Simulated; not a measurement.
# Sc4AlAs: from a guess to a relaxed structure, part 2 of 3

Aim: relax a trial structure of Sc4AlAs and see where it ends.

DFT PBE, scalar-relativistic, plane waves, PAW. Earlier steps stand in the parts before.

### 3 Coarse relaxation

The input, input.yaml:

```yaml
crystal:
  lattice:
    - [4.01780893, 0.0, 0.0]
    - [0.0, 4.01780893, 0.0]
    - [0.0, 0.0, 5.68199421]
  atoms:
    - { symbol: Sc, position: [0.5, 0.0, 0.72657597] }
    - { symbol: Sc, position: [0.0, 0.5, 0.27342403] }
    - { symbol: Sc, position: [0.5, 0.0, 0.27342403] }
    - { symbol: Sc, position: [0.0, 0.5, 0.72657597] }
    - { symbol: Al, position: [0.0, 0.0, 0.0] }
    - { symbol: As, position: [0.5, 0.5, 0.5] }
basis:
  ecutwfc: 420
kpoints:
  mp_grid: { grid: [4, 4, 4] }
hamiltonian:
  xc: pbe
scf:
  occupations: { method: gaussian, width: 0.1 }
  lower_state_search: "off"
output:
  forces: true
  stress: true
  eigenvalues: true
relax:
  adjacent_minimum: "off"
  f_tol: 0.04
  max_steps: 70
  cell: { stress_tol: 0.4 }
```

On the command line:

```console
dft run input.yaml --threads 1 --pin off --max-ram 2560MiB --backend cpu --events-out ev --progress --plain --runs-dir out
```

Standard output:

```text
Warning: RAYON_NUM_THREADS=1 ignored (pool sized by the plan → 1); use --threads N
Engine: dft, x86_64-unknown-linux-gnu
Pseudopotentials: kind: paw
Pseudopotential: Sc, paw, valence charge 11, recommended cutoff 420 eV (normal), Sc.paw
Pseudopotential: Al, paw, valence charge 3, recommended cutoff 420 eV (normal), Al.paw
Pseudopotential: As, paw, valence charge 15, recommended cutoff 420 eV (normal), As.paw
Functional definition: PBE
  parameter kappa = 0.804
  parameter beta = 0.06672455060314922
  exchange = pbe_x(kappa = kappa, mu = beta*pi^2/3)
  correlation = pbe_c(beta = beta)
Crystal: 6 atoms, lattice volume = 91.723 Å³
Basis set: ecut = 420 eV, 1827 PW (Γ), exchange–correlation on 54×54×80 points (8 copies of the dense FFT grid, shifted against one another)
Bands: 38, of which v1, the nominal top of the filled ones, is band 31 counted from 1 (30 counted from 0)
Symmetry: 16 space group operations
Space group: P4/mmm (ITA 123), of the structure as read, at distance tolerance 4.5e-5 Å
k-points: 18 of 64
Non-local potential: Sc, projectors of the file, l = 0: 3, l = 1: 2, l = 2: 3, l = 3: 1
Non-local potential: Al, projectors of the file, l = 0: 2, l = 1: 2, l = 2: 1
Non-local potential: As, projectors of the file, l = 0: 2, l = 1: 2, l = 2: 3, l = 3: 1
PAW form: soft (Blöchl's): semilocal exchange-correlation on the pseudo side does not see the compensation charge
PAW one-centre angular grid: Sc, 590 points (default); XC on 64 Gauss nodes
PAW one-centre angular grid: Al, 110 points (default); XC on 64 Gauss nodes
PAW one-centre angular grid: As, 590 points (default); XC on 64 Gauss nodes
Initial density: superposition of atomic densities (neutral atoms: chi_scale 0, normalization atom), corrected by the library's trained network
Initial wavefunctions: pseudopotential atomic-orbital guess
Functional: x = pbe(κ = 0.804, μ = 0.2195149727645171), c = pbe(β = 0.06672455060314922)
SCF iter   1: F=—  HF=-13932.044055 eV  |F-HF|=—  |Δ(HF+E_count)|=         —  Δρ=6.13e-3  dr2=7.44e-2  ethr=1.77e-3  ⟨swp⟩=5.1  Hψ=2684  notcnv=0
preconditioner: auto → Kerker (q_TF=auto, 2.556 Å⁻¹)  [metal: Δε(μ)=0.067 eV  Ē_g=5.089 eV  σ=0.100 eV  W_gap=0.36  n_scr=28 (ndim 8)  ℏωp=17.3 eV  f_vac=0.000  D(μ)=4.91/eV (n_scr^D=36)]
SCF iter   2: F=—  HF=-13932.034346 eV  |F-HF|=—  |Δ(HF+E_count)|=   9.71e-3  Δρ=3.84e-3  dr2=3.20e-2  ethr=1.20e-4  ⟨swp⟩=1.1  Hψ=830  notcnv=0
SCF iter   3: F=—  HF=-13932.028546 eV  |F-HF|=—  |Δ(HF+E_count)|=   5.80e-3  Δρ=5.11e-4  dr2=3.36e-4  ethr=5.16e-5  ⟨swp⟩=2.0  Hψ=815  notcnv=0
SCF iter   4: F=—  HF=-13932.028503 eV  |F-HF|=—  |Δ(HF+E_count)|=   4.25e-5  Δρ=1.89e-4  dr2=6.79e-5  ethr=5.42e-7  ⟨swp⟩=2.0  Hψ=1141  notcnv=0
SCF iter   5: F=—  HF=-13932.028446 eV  |F-HF|=—  |Δ(HF+E_count)|=   5.70e-5  Δρ=1.01e-4  dr2=1.79e-5  ethr=1.10e-7  ⟨swp⟩=2.0  Hψ=1119  notcnv=0
SCF iter   6: F=—  HF=-13932.028259 eV  |F-HF|=—  |Δ(HF+E_count)|=   1.88e-4  Δρ=3.96e-5  dr2=2.55e-6  ethr=2.89e-8  ⟨swp⟩=2.0  Hψ=813  notcnv=0
SCF iter   7: F=—  HF=-13932.028258 eV  |F-HF|=—  |Δ(HF+E_count)|=   4.48e-7  Δρ=1.14e-5  dr2=1.68e-7  ethr=4.11e-9  ⟨swp⟩=2.0  Hψ=805  notcnv=0
SCF iter   8: F=-13932.028258 eV  HF=-13932.028258 eV  |F-HF|=5.06e-9  |Δ(HF+E_count)|=   2.36e-8  Δρ=3.01e-6  dr2=1.13e-8  ethr=1.61e-10  ⟨swp⟩=8.2  Hψ=2379  notcnv=0
SCF 1 converged in 8 iterations: F = -13932.028258 eV  dr2 = 1.13e-8
relax step   1: F+E_penalty+E_count = -13932.02825843 eV  Δ(F+E_penalty+E_count) = +0.000e0 eV  max|allowed force component| = 2.902e0 eV/Å  Δτ_max = 0.0000 Å  P = +64.209 GPa  Ω = 91.723 Å³  (8 SCF iters, dr2 threshold 1.00e-7 eV, accepted)
Crystal: 6 atoms, lattice volume = 105.104 Å³
Basis set: ecut = 420 eV, 2023 PW (Γ), exchange–correlation on 54×54×80 points (8 copies of the dense FFT grid, shifted against one another)
Initial density: handed on by an earlier stage of this run
Initial wavefunctions: those handed on with the density
iter 1 solved again at ethr=5.07e-4 eV; its pass at ethr=3.10e-3 eV (dr2=3.14e-1 eV) is discarded
SCF iter   1: F=—  HF=-13936.472726 eV  |F-HF|=—  |Δ(HF+E_count)|=         —  Δρ=9.29e-3  dr2=3.14e-1  ethr=5.07e-4  ⟨swp⟩=1.0  Hψ=3533  notcnv=0
preconditioner: auto → Kerker (q_TF=auto, 2.499 Å⁻¹)  [metal: Δε(μ)=0.017 eV  Ē_g=4.849 eV  σ=0.100 eV  W_gap=0.09  n_scr=28 (ndim 8)  ℏωp=16.2 eV  f_vac=0.000  D(μ)=4.61/eV (n_scr^D=36)]
SCF iter   2: F=—  HF=-13936.435032 eV  |F-HF|=—  |Δ(HF+E_count)|=   3.77e-2  Δρ=5.66e-3  dr2=1.38e-1  ethr=5.06e-4  ⟨swp⟩=2.0  Hψ=808  notcnv=0
SCF iter   3: F=—  HF=-13936.404386 eV  |F-HF|=—  |Δ(HF+E_count)|=   3.06e-2  Δρ=1.13e-3  dr2=5.29e-3  ethr=2.22e-4  ⟨swp⟩=2.0  Hψ=955  notcnv=0
SCF iter   4: F=—  HF=-13936.403401 eV  |F-HF|=—  |Δ(HF+E_count)|=   9.86e-4  Δρ=4.21e-4  dr2=3.14e-4  ethr=8.53e-6  ⟨swp⟩=2.0  Hψ=961  notcnv=0
SCF iter   5: F=—  HF=-13936.403302 eV  |F-HF|=—  |Δ(HF+E_count)|=   9.88e-5  Δρ=1.49e-4  dr2=4.48e-5  ethr=5.07e-7  ⟨swp⟩=2.0  Hψ=1134  notcnv=0
SCF iter   6: F=—  HF=-13936.403266 eV  |F-HF|=—  |Δ(HF+E_count)|=   3.61e-5  Δρ=7.78e-5  dr2=1.27e-5  ethr=7.23e-8  ⟨swp⟩=2.0  Hψ=1143  notcnv=0
SCF iter   7: F=—  HF=-13936.403264 eV  |F-HF|=—  |Δ(HF+E_count)|=   2.39e-6  Δρ=2.37e-5  dr2=1.04e-6  ethr=2.04e-8  ⟨swp⟩=2.0  Hψ=1128  notcnv=0
SCF iter   8: F=-13936.403263 eV  HF=-13936.403263 eV  |F-HF|=8.52e-9  |Δ(HF+E_count)|=   1.48e-7  Δρ=4.69e-6  dr2=2.79e-8  ethr=9.68e-10  ⟨swp⟩=7.3  Hψ=2727  notcnv=0
SCF 2 converged in 8 iterations: F = -13936.403263 eV  dr2 = 2.79e-8
relax step   2: F+E_penalty+E_count = -13936.40326343 eV  Δ(F+E_penalty+E_count) = -4.375e0 eV  max|allowed force component| = 1.497e0 eV/Å  Δτ_max = 0.0470 Å  P = +33.321 GPa  Ω = 105.104 Å³  energy of the carried Pulay correction = -4.215e-3 eV  (8 SCF iters, dr2 threshold 6.00e-7 eV, accepted)
Crystal: 6 atoms, lattice volume = 120.054 Å³
Basis set: ecut = 420 eV, 2373 PW (Γ), exchange–correlation on 54×54×80 points (8 copies of the dense FFT grid, shifted against one another)
iter 1 solved again at ethr=1.51e-4 eV; its pass at ethr=3.10e-3 eV (dr2=9.39e-2 eV) is discarded
SCF iter   1: F=—  HF=-13938.710899 eV  |F-HF|=—  |Δ(HF+E_count)|=         —  Δρ=5.80e-3  dr2=9.42e-2  ethr=1.51e-4  ⟨swp⟩=1.1  Hψ=3635  notcnv=0
preconditioner: auto → Kerker (q_TF=auto, 2.444 Å⁻¹)  [metal: Δε(μ)=0.108 eV  Ē_g=4.573 eV  σ=0.100 eV  W_gap=0.47  n_scr=28 (ndim 8)  ℏωp=15.2 eV  f_vac=0.000  D(μ)=4.64/eV (n_scr^D=36)]
SCF iter   2: F=—  HF=-13938.698090 eV  |F-HF|=—  |Δ(HF+E_count)|=   1.28e-2  Δρ=3.73e-3  dr2=4.51e-2  ethr=1.51e-4  ⟨swp⟩=1.7  Hψ=702  notcnv=0
SCF iter   3: F=—  HF=-13938.689728 eV  |F-HF|=—  |Δ(HF+E_count)|=   8.36e-3  Δρ=1.06e-3  dr2=5.02e-3  ethr=7.27e-5  ⟨swp⟩=2.0  Hψ=1216  notcnv=0
SCF iter   4: F=—  HF=-13938.686270 eV  |F-HF|=—  |Δ(HF+E_count)|=   3.46e-3  Δρ=6.45e-4  dr2=1.50e-3  ethr=8.09e-6  ⟨swp⟩=2.0  Hψ=1147  notcnv=0
SCF iter   5: F=—  HF=-13938.685969 eV  |F-HF|=—  |Δ(HF+E_count)|=   3.02e-4  Δρ=2.06e-4  dr2=9.33e-5  ethr=2.42e-6  ⟨swp⟩=2.0  Hψ=1175  notcnv=0
SCF iter   6: F=—  HF=-13938.685993 eV  |F-HF|=—  |Δ(HF+E_count)|=   2.40e-5  Δρ=6.53e-5  dr2=7.60e-6  ethr=1.51e-7  ⟨swp⟩=2.0  Hψ=1183  notcnv=0
SCF iter   7: F=—  HF=-13938.685993 eV  |F-HF|=—  |Δ(HF+E_count)|=   1.45e-7  Δρ=1.72e-5  dr2=4.39e-7  ethr=9.68e-10  ⟨swp⟩=6.1  Hψ=3613  notcnv=0
SCF iter   8: F=-13938.685993 eV  HF=-13938.685993 eV  |F-HF|=1.65e-8  |Δ(HF+E_count)|=   2.72e-7  Δρ=5.37e-6  dr2=5.79e-8  ethr=7.07e-10  ⟨swp⟩=4.8  Hψ=2596  notcnv=0
SCF 3 converged in 8 iterations: F = -13938.685993 eV  dr2 = 5.79e-8
relax step   3: F+E_penalty+E_count = -13938.68599260 eV  Δ(F+E_penalty+E_count) = -2.283e0 eV  max|allowed force component| = 5.832e-1 eV/Å  Δτ_max = 0.0456 Å  P = +13.312 GPa  Ω = 120.054 Å³  energy of the carried Pulay correction = -8.300e-3 eV  (8 SCF iters, dr2 threshold 6.00e-7 eV, accepted)
[... 13 lines left out ...]
relax step   4: F+E_penalty+E_count = -13939.34562782 eV  Δ(F+E_penalty+E_count) = -6.596e-1 eV  max|allowed force component| = 1.612e-1 eV/Å  Δτ_max = 0.0290 Å  P = +3.088 GPa  Ω = 132.637 Å³  energy of the carried Pulay correction = -1.132e-2 eV  (7 SCF iters, dr2 threshold 6.00e-7 eV, accepted)
[... 11 lines left out ...]
relax step   5: F+E_penalty+E_count = -13939.39623401 eV  Δ(F+E_penalty+E_count) = -5.061e-2 eV  max|allowed force component| = 2.790e-2 eV/Å  Δτ_max = 0.0122 Å  P = +0.421 GPa  Ω = 136.983 Å³  energy of the carried Pulay correction = -1.229e-2 eV  (6 SCF iters, dr2 threshold 6.00e-7 eV, accepted)
[... 12 lines left out ...]
relax step   6: F+E_penalty+E_count = -13939.39743860 eV  Δ(F+E_penalty+E_count) = -1.205e-3 eV  max|allowed force component| = 5.966e-3 eV/Å  Δτ_max = 0.0026 Å  P = -0.019 GPa  Ω = 137.734 Å³  energy of the carried Pulay correction = -1.246e-2 eV  (6 SCF iters, dr2 threshold 6.00e-7 eV, accepted)
[... 11 lines left out ...]
relax step   7: F+E_penalty+E_count = -13939.46729277 eV  Δ(F+E_penalty+E_count) = -6.985e-2 eV  max|allowed force component| = 6.547e-3 eV/Å  Δτ_max = 0.0000 Å  P = +0.825 GPa  Ω = 137.734 Å³  stress off target by 8.76e-1 GPa  SCF on the basis re-selected at this cell (its energy is not comparable with the rows above)  (6 SCF iters)
[... 13 lines left out ...]
relax step   8: F+E_penalty+E_count = -13939.47133652 eV  Δ(F+E_penalty+E_count) = -4.044e-3 eV  max|allowed force component| = 2.293e-3 eV/Å  Δτ_max = 0.0004 Å  P = +0.095 GPa  Ω = 139.222 Å³  energy of the carried Pulay correction = -2.735e-4 eV  (6 SCF iters, dr2 threshold 6.00e-7 eV, accepted)
iter 1 solved again at ethr=7.13e-8 eV; its pass at ethr=3.10e-3 eV (dr2=4.42e-5 eV) is discarded
SCF iter   1: F=—  HF=-13939.471745 eV  |F-HF|=—  |Δ(HF+E_count)|=         —  Δρ=1.59e-5  dr2=1.14e-7  ethr=7.13e-8  ⟨swp⟩=3.6  Hψ=4390  notcnv=0
preconditioner: auto → Kerker (q_TF=auto, 2.384 Å⁻¹)  [metal: Δε(μ)=0.060 eV  Ē_g=4.227 eV  σ=0.100 eV  W_gap=0.33  n_scr=36 (ndim 8)  ℏωp=14.1 eV  f_vac=0.000  D(μ)=6.37/eV (n_scr^D=48)]
SCF iter   2: F=—  HF=-13939.471596 eV  |F-HF|=—  |Δ(HF+E_count)|=   1.49e-4  Δρ=8.37e-6  dr2=3.54e-8  ethr=1.85e-10  ⟨swp⟩=2.2  Hψ=1202  notcnv=0
SCF iter   3: F=—  HF=-13939.471596 eV  |F-HF|=—  |Δ(HF+E_count)|=   1.31e-7  Δρ=2.73e-6  dr2=1.19e-8  ethr=5.71e-11  ⟨swp⟩=1.0  Hψ=684  notcnv=0
iter 4 did not close the SCF: its close was put off for the readings that it lacked (scf_convergence_deferred on its scf_iter line)
SCF iter   4: F=-13939.471596 eV  HF=-13939.471596 eV  |F-HF|=4.26e-10  |Δ(HF+E_count)|=   6.50e-9  Δρ=8.43e-7  dr2=2.05e-9  ethr=1.91e-11  ⟨swp⟩=2.0  Hψ=801  notcnv=0
iter 5 did not close the SCF: its close was put off for the readings that it lacked (scf_convergence_deferred on its scf_iter line)
SCF iter   5: F=-13939.471596 eV  HF=-13939.471596 eV  |F-HF|=5.17e-10  |Δ(HF+E_count)|=  4.87e-10  Δρ=3.38e-7  dr2=3.82e-10  ethr=3.30e-12  ⟨swp⟩=2.0  Hψ=1172  notcnv=0
SCF iter   6: F=-13939.471596 eV  HF=-13939.471596 eV  |F-HF|=3.64e-12  |Δ(HF+E_count)|=  2.15e-10  Δρ=8.51e-8  dr2=1.50e-11  ethr=1.00e-12  ⟨swp⟩=2.1  Hψ=2033  notcnv=0
SCF 9 converged in 6 iterations: F = -13939.471596 eV  dr2 = 1.50e-11
relax step   9: F+E_penalty+E_count = -13939.47159567 eV  Δ(F+E_penalty+E_count) = -2.592e-4 eV  max|allowed force component| = 2.320e-3 eV/Å  Δτ_max = 0.0000 Å  P = +0.094 GPa  Ω = 139.222 Å³  stress off target by 1.03e-1 GPa  SCF on the basis re-selected at this cell (its energy is not comparable with the rows above)  (6 SCF iters)
basis re-selected at this cell: Δ(F+E_penalty+E_count) = -2.592e-4 eV, ΔP = -0.001 GPa vs the last step (what re-selecting the basis moved, of the pressure what is left beyond the Pulay correction that the steps carried, after the strain that the cell walked since its last selection, with what the two solves' SCF thresholds leave and, on support functions, any second-order correction that the steps lacked; it is no measure of the basis error at this ecutwfc). This SCF's stress stands 1.03e-1 GPa from its target on what of the cell is left free (relax.cell.stress_tol is 4.00e-1 GPa) and its largest allowed force component is 2.32e-3 eV/Å (relax.f_tol is 4.00e-2 eV/Å): within both
SCF converged after 6 iterations
Free energy (F): -13939.471596 eV
Harris-Foulkes:  -13939.471596 eV  (|F-HF|=3.64e-12)
Internal energy: -13939.439751 eV  (E = F + TS)
E sigma→0 (E₀):  -13939.455673 eV
Entropy (-TS):   -0.031845 eV (-5.307 meV/atom)
Fermi energy:    8.988709 eV
--- Per-component energies (eV) ---
  E_band       = -937.534233
  E_kinetic    = 1171.197210
  E_local      = -5860.869636  (includes V_loc(G=0)·N_el)
  E_nonlocal   = -325.533441
  E_hartree    = 2470.959512
  E_xc         = -536.738186
  E_vxc        = -625.509719  (∫ρ·V_xc dr)
  E_paw        = -6126.516389  (= ΣΔE_a)
  E_vpaw       = -238.737668  (= ΣTr[D̂ρ^β])
  E_aug_tail   = 0.000045  (compensation charges beyond the density's cutoff)
  E_ewald      = -4731.938865
  E_smearing   = -0.031845  (= −TS)
  E_closure    = 0.000000  (closes the sum)
  Σ components = -13939.471596   (vs F -13939.471596, Δ=0.00e0)
--- Forces (eV/Å), atoms counted from 1 ---
  atom   1  Sc     0.00000000     0.00000000     0.00231995
  atom   2  Sc     0.00000000     0.00000000    -0.00231995
  atom   3  Sc    -0.00000000     0.00000000    -0.00231995
  atom   4  Sc    -0.00000000     0.00000000     0.00231995
  atom   5  Al    -0.00000000    -0.00000000    -0.00000000
  atom   6  As     0.00000000     0.00000000     0.00000000
  max |Σ_I F_I| component: 4.16e-17 eV/Å
--- Stress (GPa, compression-positive) ---
        0.102893       0.000000      -0.000000
        0.000000       0.102893       0.000000
       -0.000000       0.000000       0.076188
  P = ⅓ Tr σ = 0.0940 GPa (0.940 kbar)
--- Band table (eV; the first three rows and the last of 18) ---
  k-point 0: bands = ["-40.7021", "-40.6788", "-40.6637", "-40.6417", "-26.4831", "-26.4802", "-26.4802", "-26.4675", "-26.4637", "-19.4774", "-19.4257", "-19.4257", "-19.4157", "-19.3922", "-19.3922", "-19.2309", "-19.2263", "-19.2263", "-19.2034", "-19.2034", "-19.1942", "-2.2893", "3.2900", "4.7736", "5.8711", "5.8711", "7.1201", "7.9419", "8.2682", "8.2682", "8.6268", "8.6336", "8.7031", "9.3256", "10.6118", "10.9182", "10.9182", "10.9530"]
  k-point 1: bands = ["-40.6987", "-40.6822", "-40.6605", "-40.6450", "-26.4831", "-26.4802", "-26.4802", "-26.4675", "-26.4637", "-19.4420", "-19.4210", "-19.4210", "-19.3970", "-19.3970", "-19.3837", "-19.2677", "-19.2271", "-19.2229", "-19.2229", "-19.2067", "-19.2067", "-2.2724", "3.1291", "5.0289", "5.8956", "5.8956", "6.7024", "8.2287", "8.2287", "8.2646", "8.7167", "8.7257", "9.0615", "9.2086", "10.7096", "10.7096", "11.0007", "11.4668"]
  k-point 2: bands = ["-40.6905", "-40.6904", "-40.6528", "-40.6527", "-26.4831", "-26.4802", "-26.4802", "-26.4675", "-26.4637", "-19.4115", "-19.4115", "-19.4066", "-19.4066", "-19.3574", "-19.3535", "-19.3068", "-19.3050", "-19.2149", "-19.2149", "-19.2147", "-19.2147", "-2.2553", "2.9925", "5.3709", "5.9209", "5.9209", "6.2338", "8.1863", "8.1863", "8.6547", "8.7690", "8.9441", "8.9547", "9.9663", "10.1962", "10.8739", "10.8739", "11.0361"]
  k-point 17: bands = ["-40.6714", "-40.6714", "-40.6713", "-40.6713", "-26.4832", "-26.4793", "-26.4793", "-26.4676", "-26.4636", "-19.4778", "-19.4669", "-19.3950", "-19.3900", "-19.3303", "-19.3303", "-19.3280", "-19.3280", "-19.2400", "-19.2396", "-19.1680", "-19.1659", "-1.9208", "4.4887", "5.0597", "5.0597", "6.1538", "6.9276", "6.9276", "7.7432", "8.2902", "9.1212", "9.4313", "9.4313", "9.6249", "9.6249", "10.5859", "10.5859", "10.7115"]
--- Relaxed structure (7 steps of the walk, 7 accepted, 2 SCFs on fresh bases) ---
  F+E_penalty+E_count = -13939.47159567 eV   max|allowed force component| = 2.320e-3 eV/Å   (the final SCF, on the basis selected at the relaxed cell)
  cell:  # Å, volume = 139.2220 Å³
    - [4.639954426355705, -1.2868598367660079e-33, 0.0]
    - [-2.6595103293164165e-33, 4.639954426355705, 0.0]
    - [0.0, 0.0, 6.46666564978329]
  atoms:
    - { symbol: Sc, position: [0.5, -3.440634884962061e-36, 0.7506473058791184] }
    - { symbol: Sc, position: [-1.0844631496819197e-34, 0.5, 0.2493526941208817] }
    - { symbol: Sc, position: [0.5, -8.777129808576677e-36, 0.2493526941208817] }
    - { symbol: Sc, position: [-1.1172311009672735e-34, 0.5, 0.7506473058791184] }
    - { symbol: Al, position: [1.3450463813321082e-34, 2.1275762655989902e-35, 1.5265093661339787e-19] }
    - { symbol: As, position: [0.5, 0.5, 0.5000000000000001] }
```

Wall time 82 s (1 thread of AMD EPYC (Zen 3), shared host); peak memory 0.47 GiB.

Relaxation path:

```csv
step,energy from step 1 (eV/cell),largest force component (eV/Å),pressure (GPa),volume (Å³)
1,0.0000,2.9022,64.21,91.72
2,-4.3750,1.4969,33.32,105.10
3,-6.6577,0.5832,13.31,120.05
4,-7.3174,0.1612,3.09,132.64
5,-7.3680,0.0279,0.42,136.98
6,-7.3692,0.0060,-0.02,137.73
7,-7.4390,0.0065,0.83,137.73
8,-7.4431,0.0023,0.09,139.22
9,-7.4433,0.0023,0.09,139.22
```

Step 1 is the start. Steps 7, 9 each repeat the geometry before them on a plane-wave basis chosen anew, so the energy can jump there without any move.

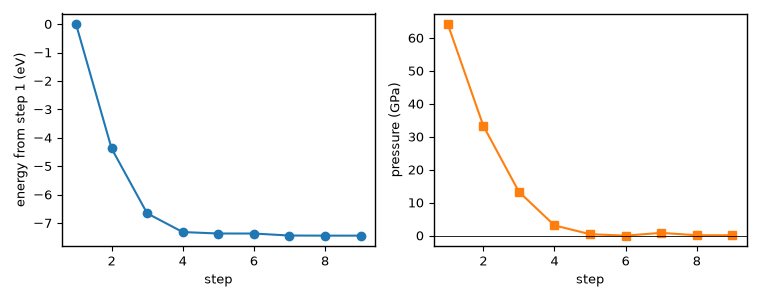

Energy and pressure along the relaxation.

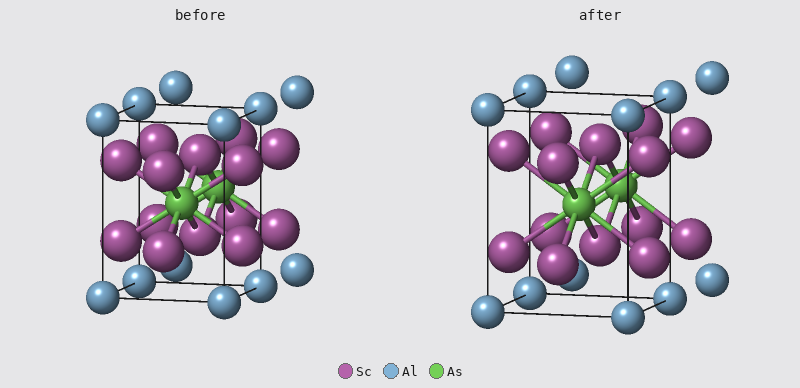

The structure before (left) and after (right) the relaxation, drawn at the same scale.

|  | before | after | change |
| --- | --- | --- | --- |
| a (Å) | 4.018 | 4.640 | +15.5 % |
| b (Å) | 4.018 | 4.640 | +15.5 % |
| c (Å) | 5.682 | 6.467 | +13.8 % |
| volume (Å³/atom) | 15.29 | 23.20 | +51.8 % |
| shortest distance (Å) | 2.386 | 2.825 | +18.4 % |
| space group (0.01 Å) | P4/mmm | P4/mmm | same |

Forces and stress were held to the start's 16 operations: a distortion of lower symmetry was not tested.

### 4 Spin check on a coarse mesh

The input, input.yaml:

```yaml
crystal:
  lattice:
    - [4.6399544264, 0.0, 0.0]
    - [0.0, 4.6399544264, 0.0]
    - [0.0, 0.0, 6.4666656498]
  atoms:
    - { symbol: Sc, position: [0.5, 0.0, 0.7506473059], spin: 1.0 }
    - { symbol: Sc, position: [0.0, 0.5, 0.2493526941], spin: 1.0 }
    - { symbol: Sc, position: [0.5, 0.0, 0.2493526941], spin: 1.0 }
    - { symbol: Sc, position: [0.0, 0.5, 0.7506473059], spin: 1.0 }
    - { symbol: Al, position: [0.0, 0.0, 0.0] }
    - { symbol: As, position: [0.5, 0.5, 0.5] }
basis:
  ecutwfc: 420
kpoints:
  mp_grid: { grid: [4, 4, 4] }
hamiltonian:
  xc: pbe
scf:
  occupations: { method: gaussian, width: 0.1 }
  lower_state_search: "off"
output:
  forces: true
  stress: true
  eigenvalues: true
  populations: true
magnetization:
  spin_polarized: true
```

On the command line:

```console
dft run input.yaml --threads 1 --pin off --max-ram 2560MiB --backend cpu --events-out ev --progress --plain --runs-dir out
```

Standard output, cut to the lines that bear on the results:

```text
[...]
SCF converged after 18 iterations
Magnetization: 0.0001 μB (31.0000 up, 31.0000 down)
Absolute magnetization: 0.0001 μB (∫|ρ↑−ρ↓|, with the PAW one-centre terms)
Spin contamination: 0.0000 ħ² per cell (⟨S²⟩ above its minimum at these occupations)
[...]
        0.000000       0.102897       0.000000
        0.000000       0.000000       0.076187
  P = ⅓ Tr σ = 0.0940 GPa (0.940 kbar)
--- Band table (eV; the first three rows and the last of 36) ---
[...]
--- Löwdin populations: 6 sites ---
  site symbol       q [e]    m [muB]
     0     Sc     10.4134     0.0000
     1     Sc     10.4134     0.0000
     2     Sc     10.4134     0.0000
     3     Sc     10.4134     0.0000
     4     Al      4.1831    -0.0000
     5     As     15.7479    -0.0000
  spilling = 0.006700 (of n_electrons = 62.000000)
```

Wall time 51 s (1 thread of AMD EPYC (Zen 3), shared host); peak memory 0.51 GiB.

Per atom:

```
atom  Löwdin electrons
 Sc1             10.41
 Sc2             10.41
 Sc3             10.41
 Sc4             10.41
 Al5              4.18
 As6             15.75
```

The Löwdin counts miss 0.42 of the 62 electrons, which the atomic orbitals do not span, so they are no charges.

The same cell is solved with trial moments on Sc. The largest site moment that stays is 0.00 μB and the cell's total 0.00 μB. The workflow keeps spin only above 0.25 μB on a site, so the next run goes without spin.

(Continued in part 3 of 3.)
